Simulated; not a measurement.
**TiGe (singlet): one geometry, many settings**

Aim: run TiGe (singlet) at one geometry under a spread of methods and options, and see what each costs and gives.

Computed with an electronic-structure code, Gaussian basis. Level: the settings change from run to run.

2 further runs of the same task are left out: 1 for a known fault of the program, 1 that didn't finish.

## 1. The geometry

The geometry is a PBE0/def2-TZVP stationary point (not a proven minimum). No spin-orbit coupling is included. The filled d shell of Ge may be among the frozen orbitals whatever the setting's name suggests; the logs give the count.

2 atoms, charge 0, spin multiplicity 1.

Atoms are counted from 1 here; the program's logs count them from 0.

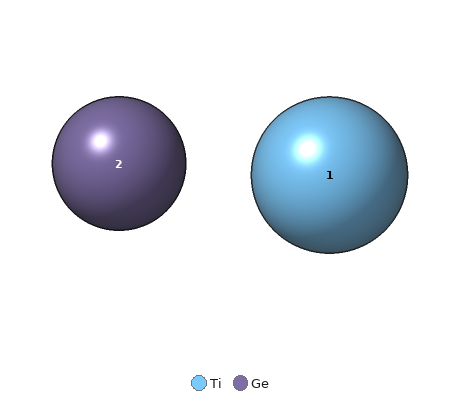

The structure; titanium blue, germanium purple; atoms are numbered from 1 in the order of the file.

## 2. HF/cc-pVDZ

The input, in.yaml:

```yaml
crystal:
  periodic: [false, false, false]
  atoms:
    - {symbol: Ti, position_ang: [0.000000, 0.000000, 0.000000]}
    - {symbol: Ge, position_ang: [0.000000, 0.000000, 2.262198]}
basis:
  gaussian: {orbitals: cc-pVDZ}
magnetization: {spin_polarized: false}
hamiltonian: {xc: hf}
scf: {lower_state_search: light}
output: {forces: true, orbitals: {seedname: orbitals}}
```

Run with:

```sh
$ dft run in.yaml --threads 1 --pin off --events-out ev --progress --plain --max-ram 2393MiB
```

The program printed:

```text
Functional definition: HF
  name "HF"
  cite "Fock, Z. Phys. 61, 126 (1930) doi:10.1007/BF01340294"
  parent pbe
  exchange = exact_x
  correlation = 0
784 factors; integrals over basis functions are off by at most 9.6e-4 eV
mean field evaluation 1: about -79545.6429 eV, gradient 4.1e1 eV
mean field evaluation 2: about -79545.6459 eV, gradient 4.1e1 eV
mean field evaluation 4: about -79552.2768 eV, gradient 2.3e1 eV
mean field evaluation 8: about -79554.2550 eV, gradient 4.9e-1 eV
mean field evaluation 16: about -79554.2627 eV, gradient 5.0e-3 eV
mean field evaluation 32: about -79553.4701 eV, gradient 2.2e1 eV
mean field evaluation 64: about -79554.5878 eV, gradient 7.8e-1 eV
mean field evaluation 96: about -79553.7237 eV, gradient 9.2e-1 eV
mean field evaluation 128: about -79553.8863 eV, gradient 6.9e-1 eV
mean field evaluation 160: about -79551.4709 eV, gradient 7.1e0 eV
mean field evaluation 192: about -79553.3135 eV, gradient 6.4e0 eV
mean field evaluation 224: about -79552.5762 eV, gradient 2.8e0 eV
mean field evaluation 256: about -79550.5294 eV, gradient 3.2e0 eV
mean field evaluation 288: about -79554.6182 eV, gradient 2.9e0 eV
mean field evaluation 320: about -79554.4997 eV, gradient 3.5e0 eV
mean field -79554.72957627 eV, -2923.5823877953 hartree, gradient 6.7e-6 eV, S^2 0.000000; 8 other end points of the search recorded, 0 dependent functions left out
the calculation of the forces begins
reference -79554.72957627 eV, -2923.5823877953 hartree; 27, 27 occupied and 43, 43 virtual orbitals, 784 factors
Total energy: -79554.72957627 eV, -2923.5823877953 hartree
Atom 0 at     0.000000     0.000000     0.000000 Å, force    -0.000000     0.000000    -2.334569 eV/Å
Atom 1 at     0.000000     0.000000     2.262198 Å, force     0.000000    -0.000000     2.334569 eV/Å
Dipole moment:     0.000000    -0.000000    -0.953505 e Å
```

Wall time 6 s (1 thread of Intel Xeon 6975P-C, shared host).

## 3. CCSD(T) on RHF/aug-cc-pVDZ

The input, in.yaml:

```yaml
crystal:
  periodic: [false, false, false]
  atoms:
    - {symbol: Ti, position_ang: [0.000000, 0.000000, 0.000000]}
    - {symbol: Ge, position_ang: [0.000000, 0.000000, 2.262198]}
basis:
  gaussian: {orbitals: aug-cc-pVDZ}
magnetization: {spin_polarized: false}
correlation: {method: ccsd_t, electrons: outside_noble_gas}
scf: {omitted_lower_state_checks: [cluster_reference]}
```

Launched as before.

The program printed:

```text
Functional definition: HF
  name "HF"
  cite "Fock, Z. Phys. 61, 126 (1930) doi:10.1007/BF01340294"
  parent pbe
  exchange = exact_x
  correlation = 0
these checks for a lower state are left out or cut short: cluster_reference
1024 factors; integrals over basis functions are off by at most 5.0e-4 eV
mean field evaluation 1: about -79545.1748 eV, gradient 4.3e1 eV
mean field evaluation 2: about -79545.1789 eV, gradient 4.3e1 eV
mean field evaluation 4: about -79551.8191 eV, gradient 2.7e1 eV
mean field evaluation 8: about -79554.2908 eV, gradient 5.8e-1 eV
mean field evaluation 16: about -79554.3016 eV, gradient 7.5e-3 eV
mean field evaluation 32: about -79531.5036 eV, gradient 3.1e1 eV
mean field evaluation 64: about -79552.7472 eV, gradient 1.4e-6 eV
mean field evaluation 96: about -79552.1841 eV, gradient 1.1e0 eV
mean field evaluation 128: about -79548.0751 eV, gradient 2.1e1 eV
mean field evaluation 160: about -79554.5278 eV, gradient 1.5e0 eV
mean field evaluation 192: about -79552.6680 eV, gradient 2.5e0 eV
mean field evaluation 224: about -79551.1580 eV, gradient 2.4e1 eV
mean field evaluation 256: about -79553.5464 eV, gradient 8.0e0 eV
mean field evaluation 288: about -79554.5567 eV, gradient 4.6e-3 eV
mean field evaluation 320: about -79554.3016 eV, gradient 3.6e-5 eV
mean field -79554.77015823 eV, -2923.5838791550 hartree, gradient 8.7e-6 eV, S^2 0.000000; 19 other end points of the search recorded, 0 dependent functions left out; unrestricted orbitals would lower it
23 core orbitals not correlated: weight in the atoms' cores, before any rotation towards them, 0.999 or more for the frozen orbitals, at most 0.000 for the correlated occupied ones
reference -79554.77015823 eV, -2923.5838791550 hartree; 4, 4 occupied and 68, 68 virtual orbitals, 1024 factors
second order -4.65888427 eV of doubles, -0.00000000 eV of singles
cycle   1  -4.84706812 eV  change   -1.9e-1 eV  update   2.0e-1
cycle   2  -5.39708528 eV  change   -5.5e-1 eV  update   1.1e-1
cycle   3  -5.83801931 eV  change   -4.4e-1 eV  update   1.1e-1
cycle   4  -6.17842339 eV  change   -3.4e-1 eV  update   8.6e-2
cycle   5  -6.54375196 eV  change   -3.7e-1 eV  update   5.8e-2
cycle   6  -6.55633562 eV  change   -1.3e-2 eV  update   3.0e-2
cycle   7  -6.61419925 eV  change   -5.8e-2 eV  update   1.3e-2
cycle   8  -6.60662319 eV  change    7.6e-3 eV  update   7.3e-3
cycle   9  -6.61284999 eV  change   -6.2e-3 eV  update   4.1e-3
cycle  10  -6.61398385 eV  change   -1.1e-3 eV  update   2.3e-3
cycle  11  -6.61465910 eV  change   -6.8e-4 eV  update   1.3e-3
cycle  12  -6.61697911 eV  change   -2.3e-3 eV  update   1.0e-3
cycle  13  -6.61494939 eV  change    2.0e-3 eV  update   7.5e-4
cycle  14  -6.61558188 eV  change   -6.3e-4 eV  update   5.2e-4
cycle  15  -6.61537934 eV  change    2.0e-4 eV  update   3.3e-4
cycle  16  -6.61541125 eV  change   -3.2e-5 eV  update   2.1e-4
cycle  17  -6.61531334 eV  change    9.8e-5 eV  update   1.3e-4
cycle  18  -6.61521400 eV  change    9.9e-5 eV  update   8.9e-5
cycle  19  -6.61513772 eV  change    7.6e-5 eV  update   6.0e-5
cycle  20  -6.61509930 eV  change    3.8e-5 eV  update   4.0e-5
cycle  21  -6.61507632 eV  change    2.3e-5 eV  update   2.9e-5
cycle  22  -6.61509494 eV  change   -1.9e-5 eV  update   2.2e-5
cycle  23  -6.61509806 eV  change   -3.1e-6 eV  update   1.6e-5
cycle  24  -6.61510036 eV  change   -2.3e-6 eV  update   1.0e-5
cycle  25  -6.61509444 eV  change    5.9e-6 eV  update   7.2e-6
cycle  26  -6.61508506 eV  change    9.4e-6 eV  update   4.7e-6
cycle  27  -6.61507937 eV  change    5.7e-6 eV  update   3.1e-6
cycle  28  -6.61507668 eV  change    2.7e-6 eV  update   1.8e-6
perturbative correction -1.07540672 eV, -0.0395204680 hartree
WARN: the results are in doubt because among natural orbitals full CI differs from the method by +0.314 eV
Total energy: -79562.46064163 eV, -2923.8664992071 hartree
In doubt: among natural orbitals full CI differs from the method by +0.314 eV
Checks for a lower state left out: cluster_reference
```

Wall time 17 s (1 thread of Intel Xeon 6975P-C, shared host); peak memory 0.27 GiB.

From the report: correlation -7.6905 eV; T1 0.247; largest double amplitude 0.14. The program marks this result as in doubt; its last lines say why.

## 4. CISD/6-31G*

The input, in.yaml:

```yaml
crystal:
  periodic: [false, false, false]
  atoms:
    - {symbol: Ti, position_ang: [0.000000, 0.000000, 0.000000]}
    - {symbol: Ge, position_ang: [0.000000, 0.000000, 2.262198]}
basis:
  gaussian: {orbitals: "6-31G*"}
correlation: {active_space: {ras: {orbitals: [4, 0, 44], electrons: 8, max_holes: 2, max_particles: 2}, fixed_orbitals: true}}
accuracy: high
```

Launched as before.

The program printed:

```text
Functional definition: HF
  name "HF"
  cite "Fock, Z. Phys. 61, 126 (1930) doi:10.1007/BF01340294"
  parent pbe
  exchange = exact_x
  correlation = 0
1243 factors; integrals over basis functions are off by at most 3.6e-9 eV
mean field evaluation 1: about -79529.0618 eV, gradient 5.3e1 eV
mean field evaluation 2: about -79529.1836 eV, gradient 5.4e1 eV
mean field evaluation 4: about -79532.9181 eV, gradient 6.4e1 eV
mean field evaluation 8: about -79544.9185 eV, gradient 1.1e0 eV
mean field evaluation 16: about -79544.9266 eV, gradient 1.7e-2 eV
mean field evaluation 32: about -79545.5354 eV, gradient 5.0e-7 eV
mean field evaluation 64: about -79543.7981 eV, gradient 8.9e-1 eV
mean field evaluation 96: about -79539.1658 eV, gradient 1.2e1 eV
mean field evaluation 128: about -79545.5307 eV, gradient 6.6e-2 eV
mean field evaluation 160: about -79545.5180 eV, gradient 8.3e-1 eV
mean field evaluation 192: about -79545.5328 eV, gradient 6.0e-2 eV
mean field evaluation 224: about -79540.9245 eV, gradient 9.2e0 eV
mean field evaluation 256: about -79544.8113 eV, gradient 1.2e1 eV
mean field evaluation 288: about -79538.6223 eV, gradient 2.8e1 eV
mean field evaluation 320: about -79541.8045 eV, gradient 9.9e0 eV
mean field evaluation 352: about -79545.5032 eV, gradient 6.7e-1 eV
mean field evaluation 384: about -79544.9264 eV, gradient 1.6e-1 eV
mean field evaluation 416: about -79545.5354 eV, gradient 2.9e-8 eV
mean field -79545.53541921 eV, -2923.2445087555 hartree, gradient 2.9e-8 eV, S^2 0.000000; 21 other end points of the search recorded, 0 dependent functions left out
reference -79545.53541921 eV, -2923.2445087555 hartree; 27, 27 occupied and 44, 44 virtual orbitals, 1243 factors
state -79550.42810900 eV, -2923.4243117889 hartree
Total energy: -79550.42810900 eV, -2923.4243117889 hartree
```

Run time: 12 s. Hardware: 1 thread of Intel Xeon 6975P-C, shared host.

From the report: 11,205 determinants.

## 5. All runs side by side

 † marks a result that the program doubts.

```tsv
level	correlated	functions	energy (eV)	time
HF/cc-pVDZ		70	-79554.7296	6 s
CCSD(T) on RHF/aug-cc-pVDZ †	outside noble gas	95	-79562.4606	17 s
CISD/6-31G*	outside noble gas	71	-79550.4281	12 s
```

## 6. Results

| quantity | value |
| --- | --- |
| runs | 3 |
| quickest | HF/cc-pVDZ, 6 s |
| slowest | CCSD(T) on RHF/aug-cc-pVDZ †, 17 s |

In words: Total energies in different bases, with other cores or another treatment of relativity can't be set against each other. CCSD(T) on RHF/aug-cc-pVDZ † took 3 times as long as HF/cc-pVDZ; the jobs differ in more than the method.
